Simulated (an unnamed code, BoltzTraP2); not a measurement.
## Li2HN: band edges, effective masses and transport

How do electrons and holes move in Li2HN? Find the band edges, their curvature and the transport coefficients against doping.

Calculated with the unnamed code; DFT PBEsol+D3(BJ), scalar-relativistic, plane waves, PAW.

## Step 1: Set-up

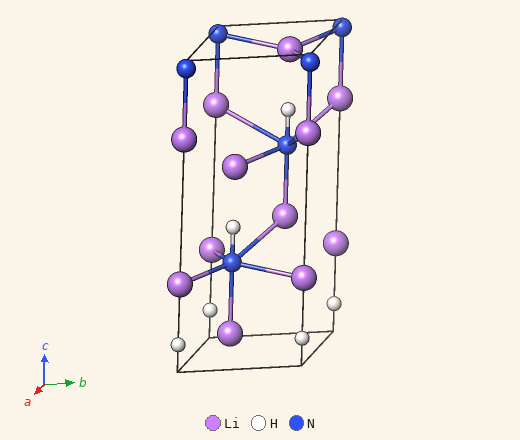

The cell as given, slightly off an axis (lithium purple, hydrogen white, nitrogen blue). This picture shows the conventional cell, with its axes. Bonds to atoms that aren't drawn are left out. Some periodic images of atoms are drawn too.

## Step 2: A first look on a coarse mesh

A coarse mesh with broad smearing shows cheaply whether there is a gap and how far the cell is from rest. The later settings follow from it.

Input file input.yaml:

```yaml
crystal:
  lattice:
    - [1.801551, 1.040126, 3.032341]
    - [-1.801551, 1.040126, 3.032341]
    - [0.0, -2.080252, 3.032341]
  atoms:
    - { symbol: Li, position: [0.71779, 0.71779, 0.71779] }
    - { symbol: Li, position: [0.252754, 0.252754, 0.252754] }
    - { symbol: H, position: [0.911483, 0.911483, 0.911483] }
    - { symbol: "N", position: [0.024974, 0.024974, 0.024974] }
kpoints:
  mp_grid: { grid: [6, 6, 6] }
hamiltonian:
  xc: pbesol
  dispersion: d3bj
scf:
  occupations: { method: gaussian, width: 0.1 }
output:
  forces: true
  stress: true
  eigenvalues: true
```

Command:

```
> dft run input.yaml --threads 2 --pin off --max-ram 5120MiB --backend cpu --events-out ev --progress --plain --runs-dir out
```

Numbers of over 12 decimals in the logs are rounded to 6 here.

The program printed:

```text
Engine: dft, aarch64-unknown-linux-gnu
Pseudopotentials: kind: paw
Pseudopotential: Li, paw, valence charge 3, recommended cutoff 420 eV (normal), Li.paw
Pseudopotential: H, paw, valence charge 1, recommended cutoff 420 eV (normal), H.paw
Pseudopotential: N, paw, valence charge 5, recommended cutoff 420 eV (normal), N.paw
Functional definition: PBEsol
  exchange = pbesol_x
  correlation = pbesol_c
Crystal: 4 atoms, lattice volume = 34.093 Å³
Basis set: ecut = 420 eV, 665 PW (Γ), exchange–correlation on 50×50×50 points (8 copies of the dense FFT grid, shifted against one another)
Bands: 10, of which v1, the nominal top of the filled ones, is band 6 counted from 1 (5 counted from 0)
Symmetry: 6 space group operations
Space group: R3m (ITA 160), of the structure as read, at distance tolerance 3.2e-5 Å
k-points: 32 of 216 (time reversal used)
Non-local potential: Li, projectors of the file, l = 0: 3, l = 1: 2, l = 2: 1
Non-local potential: H, projectors of the file, l = 0: 2, l = 1: 1
Non-local potential: N, projectors of the file, l = 0: 2, l = 1: 2, l = 2: 1
PAW form: soft (Blöchl's): semilocal exchange-correlation on the pseudo side does not see the compensation charge
PAW frozen core: N, regenerated for the run's functional, and the local potential with it (the file was generated under x = pbe(κ = 0.804, μ = 0.219515), c = pbe(β = 0.066725))
PAW one-centre angular grid: Li, 110 points (default); XC on 64 Gauss nodes
PAW one-centre angular grid: H, 110 points (default); XC on 64 Gauss nodes
PAW one-centre angular grid: N, 110 points (default); XC on 64 Gauss nodes
Initial density: superposition of atomic densities (neutral atoms: chi_scale 0, normalization atom), corrected by the library's trained network
Initial wavefunctions: pseudopotential atomic-orbital guess
Functional: x = pbesol(κ = 0.804, μ = 0.123457), c = pbesol(β = 0.046)
SCF iter   1: F=—  HF=-802.524189 eV  |F-HF|=—  |Δ(HF+E_count)|=         —  Δρ=8.75e-3  dr2=2.68e-2  ethr=1.77e-3  ⟨swp⟩=4.4  Hψ=1778  notcnv=0
preconditioner: auto → none  [insulator: Δε(μ)=2.344 eV  Ē_g=12.583 eV  σ=0.100 eV  W_gap=1.00  n_scr=8 (ndim 8)  ℏωp=18.0 eV  f_vac=0.000  D(μ)=0.00/eV (n_scr^D=0)  ε∞_Penn≈3.0]
SCF iter   2: F=—  HF=-802.517495 eV  |F-HF|=—  |Δ(HF+E_count)|=   6.69e-3  Δρ=3.28e-3  dr2=3.71e-3  ethr=2.23e-4  ⟨swp⟩=1.0  Hψ=576  notcnv=0
SCF iter   3: F=—  HF=-802.516559 eV  |F-HF|=—  |Δ(HF+E_count)|=   9.36e-4  Δρ=3.93e-4  dr2=2.68e-5  ethr=3.10e-5  ⟨swp⟩=2.4  Hψ=441  notcnv=0
SCF iter   4: F=—  HF=-802.516556 eV  |F-HF|=—  |Δ(HF+E_count)|=   3.32e-6  Δρ=4.90e-5  dr2=4.54e-7  ethr=2.23e-7  ⟨swp⟩=2.3  Hψ=460  notcnv=0
iter 5 did not close the SCF: its close was put off for the readings that it lacked (scf_convergence_deferred on its scf_iter line)
SCF iter   5: F=-802.516556 eV  HF=-802.516556 eV  |F-HF|=1.49e-9  |Δ(HF+E_count)|=   2.42e-7  Δρ=6.50e-6  dr2=7.66e-9  ethr=3.79e-9  ⟨swp⟩=2.6  Hψ=486  notcnv=0
SCF iter   6: F=-802.516556 eV  HF=-802.516556 eV  |F-HF|=1.26e-10  |Δ(HF+E_count)|=   2.93e-9  Δρ=1.14e-6  dr2=2.68e-10  ethr=6.39e-11  ⟨swp⟩=2.1  Hψ=1010  notcnv=0
SCF 1 converged in 6 iterations: F = -802.516556 eV  dr2 = 2.68e-10
  greatest PAW one-centre occupation: 1.000 electrons in one spin orbital (limit 2), on the Li atom at site 0 (counted from 0), in its partial waves of l = 0
SCF converged after 6 iterations
Free energy (F): -802.516556 eV
Harris-Foulkes:  -802.516556 eV  (|F-HF|=1.26e-10)
Internal energy: -802.516556 eV  (E = F + TS)
E sigma→0 (E₀):  -802.516556 eV
Fermi energy:    3.920785 eV
--- Per-component energies (eV) ---
  E_band       = -184.503525
  E_kinetic    = 188.972009
  E_local      = -493.015782  (includes V_loc(G=0)·N_el)
  E_nonlocal   = -18.924798
  E_hartree    = 148.799039
  E_xc         = -90.472957
  E_vxc        = -116.221402  (∫ρ·V_xc dr)
  E_paw        = -161.992184  (= ΣΔE_a)
  E_vpaw       = -42.910246  (= ΣTr[D̂ρ^β])
  E_aug_tail   = -0.001282  (compensation charges beyond the density's cutoff)
  E_ewald      = -375.303071
  E_disp       = -0.605628  (pairwise vdW)
  E_core_change = 0.028099  (= ΣΔE_core)
  E_smearing   = -0.000000  (= −TS)
  E_closure    = 0.000000  (closes the sum)
  Σ components = -802.516556   (vs F -802.516556, Δ=0.00e0)
--- Forces (eV/Å), atoms counted from 1 ---
  atom   1  Li     0.00000000    -0.00000000    -0.06441584
  atom   2  Li    -0.00000000     0.00000000    -0.01995439
  atom   3  H      0.00000000    -0.00000000    -0.00769601
  atom   4  N      0.00000000    -0.00000000     0.09207385
  max |Σ_I F_I| component: 7.61e-6 eV/Å
--- Stress (GPa, compression-positive) ---
       -4.927682      -0.000000      -0.000000
        0.000000      -4.927682       0.000000
       -0.000000       0.000000      -4.563276
  P = ⅓ Tr σ = -4.8062 GPa (-48.062 kbar)
--- Band table (eV; the first three rows and the last of 32) ---
  k-point 0: bands = ["-41.4031", "-40.8815", "-11.3934", "-0.6288", "2.7140", "2.7140", "5.1247", "9.4800", "11.1169", "11.1169"]
  k-point 1: bands = ["-41.3997", "-40.8831", "-11.3262", "-0.8184", "1.8708", "2.5651", "5.8368", "9.5631", "11.3992", "11.4414"]
  k-point 2: bands = ["-41.3926", "-40.8864", "-11.1823", "-1.2668", "0.8364", "2.3023", "6.8773", "9.6929", "11.1539", "11.4087"]
  k-point 31: bands = ["-41.3928", "-40.8859", "-10.9558", "-3.2005", "2.2876", "2.2876", "8.3497", "9.9243", "11.1715", "11.1715"]
```

The job ended after 0.67 s (2 threads of Arm Neoverse V2, shared host; peak memory 0.27 GiB).

Numbers from this step:

```
free energy                         : -802.5166 eV
pressure                            : -4.806 GPa
energy per atom                     : -200.6291 eV
volume per atom                     : 8.523 Å³
VBM k                               : 0, 0, 0
CBM k                               : 0, 0, 0
gap on the ground-state mesh        : 2.411 eV
direct gap on the ground-state mesh : 2.411 eV
```

Force by atom:

| atom | x (eV/Å) | y (eV/Å) | z (eV/Å) | size |
| --- | --- | --- | --- | --- |
| Li1 | 0.0000 | 0.0000 | -0.0644 | 0.0644 |
| Li2 | 0.0000 | 0.0000 | -0.0200 | 0.0200 |
| H3 | 0.0000 | 0.0000 | -0.0077 | 0.0077 |
| N4 | 0.0000 | 0.0000 | 0.0921 | 0.0921 |

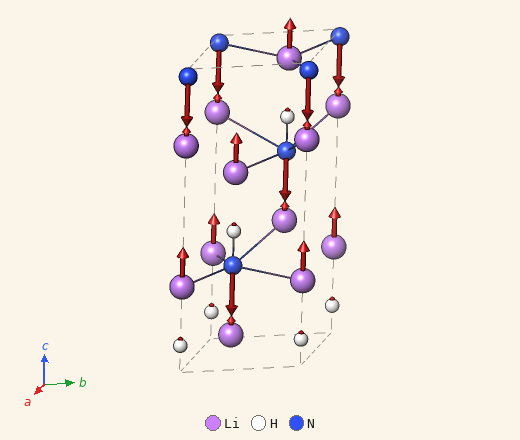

Force as arrows, the longest 0.0921 eV/Å. Bonds to atoms that aren't drawn are left out. Some periodic images of atoms are drawn too.

The cell starts stretched (-4.8 GPa), and the mesh shows a gap of 2.41 eV.

## Step 3: Relaxing the structure

Band edges move by tens of meV for each per cent of volume, so cell and ions are relaxed before anything is read from the bands.

input.yaml, the sections that differ from step 2:

```yaml
kpoints:
  mp_grid: { grid: [9, 9, 9] }
scf:
  occupations: { method: gaussian, width: 0.02 }
relax:
  adjacent_minimum: "off"
  f_tol: 0.005
  max_steps: 80
  cell: { stress_tol: 0.05 }
# crystal, hamiltonian, output: as in step 2
```

The program printed:

```text
[...]
Crystal: 4 atoms, lattice volume = 34.093 Å³
Basis set: ecut = 420 eV, 665 PW (Γ), exchange–correlation on 50×50×50 points (8 copies of the dense FFT grid, shifted against one another)
Bands: 10, of which v1, the nominal top of the filled ones, is band 6 counted from 1 (5 counted from 0)
Symmetry: 6 space group operations
[...]
k-points: 85 of 729 (time reversal used)
[...]
SCF iter   1: F=—  HF=-802.524468 eV  |F-HF|=—  |Δ(HF+E_count)|=         —  Δρ=8.75e-3  dr2=2.68e-2  ethr=1.77e-3  ⟨swp⟩=5.0  Hψ=4807  notcnv=0
[...]
SCF iter   6: F=-802.516804 eV  HF=-802.516804 eV  |F-HF|=4.40e-11  |Δ(HF+E_count)|=   3.78e-9  Δρ=1.04e-6  dr2=2.45e-10  ethr=5.42e-11  ⟨swp⟩=2.0  Hψ=2624  notcnv=0
SCF 1 converged in 6 iterations: F = -802.516804 eV  dr2 = 2.45e-10
[...]
relax step   1: F+E_penalty+E_count = -802.51680395 eV  Δ(F+E_penalty+E_count) = +0.000e0 eV  max|allowed force component| = 9.240e-2 eV/Å  Δτ_max = 0.0000 Å  P = -4.808 GPa  Ω = 34.093 Å³  (6 SCF iters, dr2 threshold 1.00e-7 eV, accepted)
Crystal: 4 atoms, lattice volume = 32.714 Å³
Basis set: ecut = 420 eV, 621 PW (Γ), exchange–correlation on 50×50×50 points (8 copies of the dense FFT grid, shifted against one another)
[...]
iter 1 solved again at ethr=3.76e-5 eV; its pass at ethr=3.10e-3 eV (dr2=4.51e-3 eV) is discarded
[...]
SCF iter   6: F=-802.553887 eV  HF=-802.553887 eV  |F-HF|=3.81e-11  |Δ(HF+E_count)|=   2.23e-9  Δρ=5.38e-7  dr2=2.98e-11  ethr=1.88e-11  ⟨swp⟩=1.1  Hψ=2311  notcnv=0
SCF 2 converged in 6 iterations: F = -802.553887 eV  dr2 = 2.98e-11
relax step   2: F+E_penalty+E_count = -802.55388689 eV  Δ(F+E_penalty+E_count) = -3.708e-2 eV  max|allowed force component| = 4.068e-2 eV/Å  Δτ_max = 0.0064 Å  P = -2.845 GPa  Ω = 32.714 Å³  energy of the carried Pulay correction = +3.261e-3 eV  (6 SCF iters, dr2 threshold 4.00e-7 eV, accepted)
Crystal: 4 atoms, lattice volume = 30.880 Å³
Basis set: ecut = 420 eV, 609 PW (Γ), exchange–correlation on 50×50×50 points (8 copies of the dense FFT grid, shifted against one another)
[...]
SCF iter   6: F=-802.573750 eV  HF=-802.573750 eV  |F-HF|=6.29e-11  |Δ(HF+E_count)|=   2.27e-9  Δρ=7.07e-7  dr2=4.86e-11  ethr=3.25e-11  ⟨swp⟩=1.4  Hψ=2369  notcnv=0
SCF 3 converged in 6 iterations: F = -802.573750 eV  dr2 = 4.86e-11
relax step   3: F+E_penalty+E_count = -802.57374973 eV  Δ(F+E_penalty+E_count) = -1.986e-2 eV  max|allowed force component| = 1.020e-2 eV/Å  Δτ_max = 0.0132 Å  P = +0.403 GPa  Ω = 30.880 Å³  energy of the carried Pulay correction = +7.813e-3 eV  (6 SCF iters, dr2 threshold 4.00e-7 eV, accepted)
[...]
relax step   4: F+E_penalty+E_count = -802.57202125 eV  Δ(F+E_penalty+E_count) = +1.728e-3 eV  max|allowed force component| = 2.416e-1 eV/Å  Δτ_max = 0.0191 Å  P = +0.036 GPa  Ω = 30.914 Å³  energy of the carried Pulay correction = +7.724e-3 eV  (6 SCF iters, dr2 threshold 4.00e-7 eV, rejected (line search))
[...]
relax step   5: F+E_penalty+E_count = -802.57352732 eV  Δ(F+E_penalty+E_count) = +2.224e-4 eV  max|allowed force component| = 3.294e-3 eV/Å  Δτ_max = 0.0023 Å  P = -0.010 GPa  Ω = 31.069 Å³  energy of the carried Pulay correction = +7.332e-3 eV  (6 SCF iters, accepted)
[...]
relax step   6: F+E_penalty+E_count = -802.56868373 eV  Δ(F+E_penalty+E_count) = +4.844e-3 eV  max|allowed force component| = 1.410e-3 eV/Å  Δτ_max = 0.0000 Å  P = -0.243 GPa  Ω = 31.069 Å³  stress off target by 3.04e-1 GPa  SCF on the basis re-selected at this cell (its energy is not comparable with the rows above)  (6 SCF iters)
[...]
relax step   7: F+E_penalty+E_count = -802.56908479 eV  Δ(F+E_penalty+E_count) = -4.011e-4 eV  max|allowed force component| = 4.960e-3 eV/Å  Δτ_max = 0.0016 Å  P = -0.009 GPa  Ω = 30.944 Å³  energy of the carried Pulay correction = +2.960e-4 eV  (6 SCF iters, dr2 threshold 2.32e-7 eV, accepted)
[...]
relax step   8: F+E_penalty+E_count = -802.56875384 eV  Δ(F+E_penalty+E_count) = +3.309e-4 eV  max|allowed force component| = 4.693e-3 eV/Å  Δτ_max = 0.0000 Å  P = -0.017 GPa  Ω = 30.944 Å³  stress off target by 5.03e-2 GPa  SCF on the basis re-selected at this cell (its energy is not comparable with the rows above)  (8 SCF iters)
[...]
relax step   9: F+E_penalty+E_count = -802.56876379 eV  Δ(F+E_penalty+E_count) = -9.953e-6 eV  max|allowed force component| = 1.413e-3 eV/Å  Δτ_max = 0.0004 Å  P = -0.001 GPa  Ω = 30.939 Å³  energy of the carried Pulay correction = +9.225e-6 eV  (6 SCF iters, dr2 threshold 6.32e-9 eV, accepted)
[...]
SCF iter   8: F=-802.568742 eV  HF=-802.568742 eV  |F-HF|=0.00e0  |Δ(HF+E_count)|=  2.27e-13  Δρ=7.72e-9  dr2=1.04e-14  ethr=1.00e-12  ⟨swp⟩=2.0  Hψ=2130  notcnv=0
SCF 10 converged in 8 iterations: F = -802.568742 eV  dr2 = 1.04e-14
relax step  10: F+E_penalty+E_count = -802.56874249 eV  Δ(F+E_penalty+E_count) = +2.130e-5 eV  max|allowed force component| = 1.413e-3 eV/Å  Δτ_max = 0.0000 Å  P = -0.001 GPa  Ω = 30.939 Å³  stress off target by 5.17e-3 GPa  SCF on the basis re-selected at this cell (its energy is not comparable with the rows above)  (8 SCF iters)
[...]
SCF converged after 8 iterations
Free energy (F): -802.568742 eV
[...]
Internal energy: -802.568742 eV  (E = F + TS)
E sigma→0 (E₀):  -802.568742 eV
Fermi energy:    4.754720 eV
[...]
--- Forces (eV/Å), atoms counted from 1 ---
  atom   1  Li    -0.00000000     0.00000000    -0.00001459
  atom   2  Li    -0.00000000    -0.00000000     0.00141267
  atom   3  H     -0.00000000     0.00000000    -0.00012541
  atom   4  N     -0.00000000     0.00000000    -0.00127205
  max |Σ_I F_I| component: 6.14e-7 eV/Å
--- Stress (GPa, compression-positive) ---
       -0.004044       0.000000      -0.000000
        0.000000      -0.004044      -0.000000
       -0.000000      -0.000000       0.005168
  P = ⅓ Tr σ = -0.0010 GPa (-0.010 kbar)
--- Band table (eV; the first three rows and the last of 85) ---
[...]
--- Relaxed structure (7 steps of the walk, 6 accepted, 3 SCFs on fresh bases) ---
  F+E_penalty+E_count = -802.56874249 eV   max|allowed force component| = 1.413e-3 eV/Å   (the final SCF, on the basis selected at the relaxed cell)
  cell:  # Å, volume = 30.9386 Å³
    - [1.749254, 1.009932, 2.918801]
    - [-1.749254, 1.009932, 2.918801]
    - [0, -2.019864, 2.918801]
  atoms:
    - { symbol: Li, position: [0.716038, 0.716038, 0.716038] }
    - { symbol: Li, position: [0.255005, 0.255005, 0.255005] }
    - { symbol: H, position: [0.909278, 0.909278, 0.909278] }
    - { symbol: N, position: [0.026681, 0.026681, 0.026681] }
```

Run time: 16 s. Hardware: 2 threads; peak memory 0.35 GiB; 32 s of CPU time.

The steps of the relaxation:

| step | energy less that of the first step (eV) | largest force component (eV/Å) | pressure (GPa) | volume (Å³) |
| --- | --- | --- | --- | --- |
| 1 | 0.0000 | 0.0924 | -4.81 | 34.09 |
| 2 | -0.0371 | 0.0407 | -2.84 | 32.71 |
| 3 | -0.0569 | 0.0102 | 0.40 | 30.88 |
| 4 | -0.0552 | 0.2416 | 0.04 | 30.91 |
| 5 | -0.0567 | 0.0033 | -0.01 | 31.07 |
| 6* | -0.0519 | 0.0014 | -0.24 | 31.07 |
| 7 | -0.0523 | 0.0050 | -0.01 | 30.94 |
| 8* | -0.0520 | 0.0047 | -0.02 | 30.94 |
| 9 | -0.0520 | 0.0014 | 0.00 | 30.94 |
| 10* | -0.0519 | 0.0014 | 0.00 | 30.94 |

Relaxation steps marked * repeat the geometry before them on a plane-wave basis chosen anew for their cell, so energy and pressure can jump there. Relaxation step 4 was tried and not accepted.

The run keeps the 6 symmetry operations that it works with, so distortions that break them were not tested.

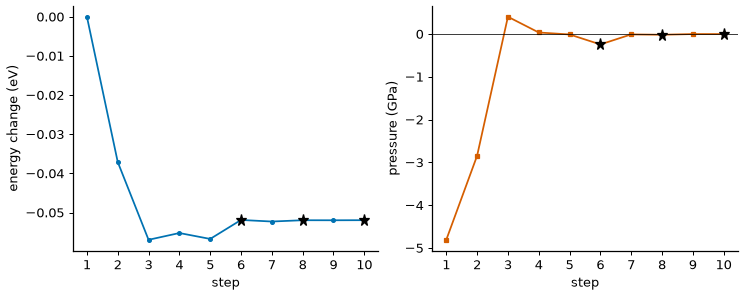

Energy and pressure along the relaxation. Stars mark steps on a basis chosen anew.

| conventional cell, symmetrised | before | after | change |
| --- | --- | --- | --- |
| a (Å) | 3.603 | 3.499 | -2.9 % |
| b (Å) | 3.603 | 3.499 | -2.9 % |
| c (Å) | 9.097 | 8.756 | -3.7 % |
| volume (Å³/atom) | 8.52 | 7.73 | -9.3 % |

The atoms that moved most (Å, as changes of fractional coordinates times the final cell):

| atom | dx | dy | dz | length |
| --- | --- | --- | --- | --- |
| Li2 | 0.000 | 0.000 | 0.020 | 0.020 |
| H3 | 0.000 | 0.000 | -0.019 | 0.019 |
| Li1 | 0.000 | 0.000 | -0.015 | 0.015 |
| N4 | 0.000 | 0.000 | 0.015 | 0.015 |

The relaxed structure:

```xyz
4
Lattice="1.7493 1.0099 2.9188 -1.7493 1.0099 2.9188 0.0000 -2.0199 2.9188" Properties=species:S:1:pos:R:3 pbc="T T T"
Li    0.0000    0.0000    6.2699
Li    0.0000    0.0000    2.2329
H     0.0000    0.0000    7.9620
N     0.0000    0.0000    0.2336
```

Numbers from this step:

| Quantity | Value |
| --- | --- |
| free energy | -802.5687 eV |
| pressure | -9.74e-4 GPa |
| energy per atom | -200.6422 eV |
| volume per atom | 7.735 Å³ |
| gap on the ground-state mesh | 2.886 eV |
| direct gap on the ground-state mesh | 2.886 eV |

The relaxation ends with a largest force component of 0.0014 eV/Å and a pressure of 0.00 GPa.

## Step 4: Relaxing the structure

This relaxation starts from the cell in which the run before ended, with a plane-wave basis chosen for that cell.

input.yaml, the sections that differ from step 3:

```yaml
crystal:
  lattice:
    - [1.7492538165, 1.0099321618, 2.9188007194]
    - [-1.7492538165, 1.0099321618, 2.9188007194]
    - [0.0, -2.0198643237, 2.9188007194]
  atoms:
    - { symbol: Li, position: [0.7160377414, 0.7160377414, 0.7160377414] }
    - { symbol: Li, position: [0.2550046897, 0.2550046897, 0.2550046897] }
    - { symbol: H, position: [0.9092780405, 0.9092780405, 0.9092780405] }
    - { symbol: "N", position: [0.0266805284, 0.0266805284, 0.0266805284] }
output:
  forces: true
  stress: true
  eigenvalues: true
  write_density: true
  write_potential: true
  elf: true
  volumetric_format: npy
# kpoints, hamiltonian, scf, relax: as in step 3
```

The program printed:

```text
[...]
Crystal: 4 atoms, lattice volume = 30.939 Å³
Basis set: ecut = 420 eV, 609 PW (Γ), exchange–correlation on 48×48×48 points (8 copies of the dense FFT grid, shifted against one another)
Bands: 10, of which v1, the nominal top of the filled ones, is band 6 counted from 1 (5 counted from 0)
Symmetry: 6 space group operations
[...]
k-points: 85 of 729 (time reversal used)
[...]
cell:  # Å, volume = 30.9386 Å³
    - [1.749254, 1.009932, 2.918801]
    - [-1.749254, 1.009932, 2.918801]
    - [0.0, -2.019864, 2.918801]
  atoms:
    - { symbol: Li, position: [0.716038, 0.716038, 0.7160377414] }
    - { symbol: Li, position: [0.2550046897, 0.2550046897, 0.2550046897] }
    - { symbol: H, position: [0.909278, 0.909278, 0.9092780405] }
    - { symbol: N, position: [0.0266805284, 0.0266805284, 0.026681] }
[key lines of the parts left out:]
SCF converged after 8 iterations
Free energy (F): -802.568742 eV
Fermi energy:    4.754720 eV
P = ⅓ Tr σ = -0.0010 GPa (-0.010 kbar)
```

The job ended after 3.3 s (2 threads; peak memory 0.33 GiB; 6.2 s of CPU time).

Little changed from the start: no atom moved by 0.005 Å and no cell edge by 0.1 %.

## Step 5: Tight relaxation

The runs that follow take small differences, which need a base closer to rest than an ordinary relaxation gives.

input.yaml, the sections that differ from step 4:

```yaml
scf:
  occupations: { method: fixed }
output:
  forces: true
  stress: true
  eigenvalues: true
relax:
  adjacent_minimum: "off"
  f_tol: 0.001
  max_steps: 60
  cell: { stress_tol: 0.01 }
# crystal, kpoints, hamiltonian: as in step 4
```

The program printed:

```text
[...]
Crystal: 4 atoms, lattice volume = 30.939 Å³
Basis set: ecut = 420 eV, 609 PW (Γ), exchange–correlation on 48×48×48 points (8 copies of the dense FFT grid, shifted against one another)
Bands: 10, of which v1, the nominal top of the filled ones, is band 6 counted from 1 (5 counted from 0)
Symmetry: 6 space group operations
[...]
k-points: 85 of 729 (time reversal used)
[...]
--- Relaxed structure (4 steps of the walk, 4 accepted, 2 SCFs on fresh bases) ---
[...]
cell:  # Å, volume = 30.9403 Å³
    - [1.749226, 1.009916, 2.919053]
    - [-1.749226, 1.009916, 2.919053]
    - [0, -2.019832, 2.919053]
  atoms:
    - { symbol: Li, position: [0.716041, 0.716041, 0.716041] }
    - { symbol: Li, position: [0.255037, 0.255037, 0.255037] }
    - { symbol: H, position: [0.909265, 0.909265, 0.909265] }
    - { symbol: N, position: [0.026658, 0.026658, 0.026658] }
[key lines of the parts left out:]
SCF converged after 5 iterations
Free energy (F): -802.568754 eV
Fermi energy:    3.311299 eV
P = ⅓ Tr σ = -0.0050 GPa (-0.050 kbar)
```

Elapsed: 8.6 s, on 2 threads; peak memory 0.33 GiB.

Little changed from the start: no atom moved by 0.005 Å and no cell edge by 0.1 %.

Numbers from this step:

```
free energy                         : -802.5688 eV
pressure                            : -0.005037 GPa
gap on the ground-state mesh        : 2.885 eV
direct gap on the ground-state mesh : 2.885 eV
```

(Part 1 of 3 ends here.)

[Launcher and loader lines and one remark on files are left out of these logs.]

[Logs are printed without paths, hosts, clocks, repeated set-up lines and the standing remarks that a program may print on its own settings, such as how far it seeks lower states.]

[Hosts, paths, dates, database ids (printed as entryN), source tags and the programs' standing remarks are cut or masked in the printed files.]
